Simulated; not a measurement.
## Single-point calculation, with input and output: VPt3 (part 1 of 3)

System: VPt3 (4 atoms in the cell).
Method: DFT PBE, scalar-relativistic, plane waves, PAW.

The structure derives from an entry of the Crystallography Open Database. It belongs to a series of runs on one base structure; here: flat spin spiral, q = 0 GAMMA. Figures and captions count atoms from 1; the log counts them from 0 in places.

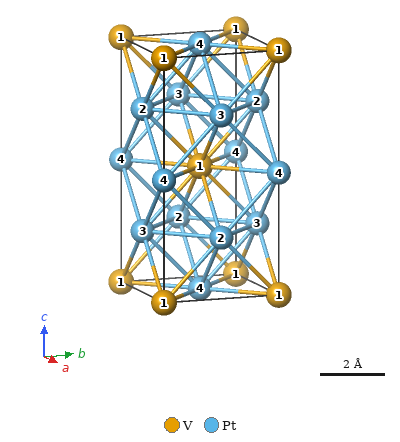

*The input geometry (ball-and-stick view of the cell 2 times as large as that of the calculation, set on its symmetry axes, seen slightly off an axis; atoms are numbered from 1 in the order of the input). An atom can appear more than once, as a periodic image.*

## Input
```yaml
crystal:
  lattice:
    - [-1.9194998212, 1.9194998212, 3.8979996367]
    - [1.9194998212, -1.9194998212, 3.8979996367]
    - [1.9194998212, 1.9194998212, -3.8979996367]
  atoms:
    - { symbol: V, position: [0.0, 0.0, 0.0], spin: 0.63, spin_axis: [1.0, 0.0, 0.0] }
    - { symbol: Pt, position: [0.75, 0.25, 0.5] }
    - { symbol: Pt, position: [0.25, 0.75, 0.5] }
    - { symbol: Pt, position: [0.5, 0.5, 0.0] }
basis:
  ecutwfc: 420
  ecutrho_ratio: 4
kpoints:
  mp_grid: { grid: [12, 12, 12] }
hamiltonian:
  xc: pbe
scf:
  occupations: { method: gaussian, width: 0.05 }
output:
  forces: true
  stress: false
  eigenvalues: true
  populations: true
magnetization:
  noncollinear: true
  spin_orbit: false
  spin_spiral: { q: [0, 0, 0] }
```

Run on 4 threads of AMD EPYC (Zen 5), 16 GiB of memory available, shared host.

Command:
```bash
dft run input.yaml --threads 4 --pin off --max-ram 9216MiB --backend cpu --events-out ev --progress --plain --runs-dir out
```

## The program's output
```
Engine: dft, x86_64-unknown-linux-gnu
Pseudopotentials: kind: paw
Pseudopotential: V, paw, valence charge 13, recommended cutoff 420 eV (normal), V.paw
Pseudopotential: Pt, paw, valence charge 18, recommended cutoff 420 eV (normal), Pt.paw
Functional definition: PBE
  parameter kappa = 0.804
  parameter beta = 0.06672455060314922
  exchange = pbe_x(kappa = kappa, mu = beta*pi^2/3)
  correlation = pbe_c(beta = beta)
Crystal: 4 atoms, lattice volume = 57.448 Å³
Basis set: ecut = 420 eV, 1113 PW (Γ), exchange–correlation on 72×72×72 points (8 copies of the dense FFT grid, shifted against one another)
Bands: 82, of which v1, the nominal top of the filled ones, is band 67 counted from 1 (66 counted from 0)
Symmetry: 16 space group operations
k-points: 163 of 1728
Spin spiral: q = (0, 0, 0) of the reciprocal vectors; moments are told in the frame that turns with it, a site's in that at the site
Non-local potential: V, projectors of the file, l = 0: 3, l = 1: 2, l = 2: 3, l = 3: 1
Non-local potential: Pt, projectors of the file, l = 0: 3, l = 1: 2, l = 2: 2, l = 3: 1
PAW form: soft (Blöchl's): semilocal exchange-correlation on the pseudo side does not see the compensation charge
PAW one-centre angular grid: V, 590 points (default); XC on 64 Gauss nodes
PAW one-centre angular grid: Pt, 590 points (default); XC on 64 Gauss nodes
Initial density: superposition of atomic densities (chi_scale 0.1, normalization cell, long waves kept (reshape's long-wave potential 0.00 eV rms))
Starting moments: Σ|m| = 0.63 μB on 1 of 4 sites
Initial wavefunctions: pseudopotential atomic-orbital guess
Functional: x = pbe(κ = 0.804, μ = 0.2195149727645171), c = pbe(β = 0.06672455060314922)
```

The PBE single point behind this (4 atoms in its input) took 56 s of wall time on 4 threads of AMD EPYC 9R45 (Zen 5). The machine was shared with other jobs. The program was a development build.
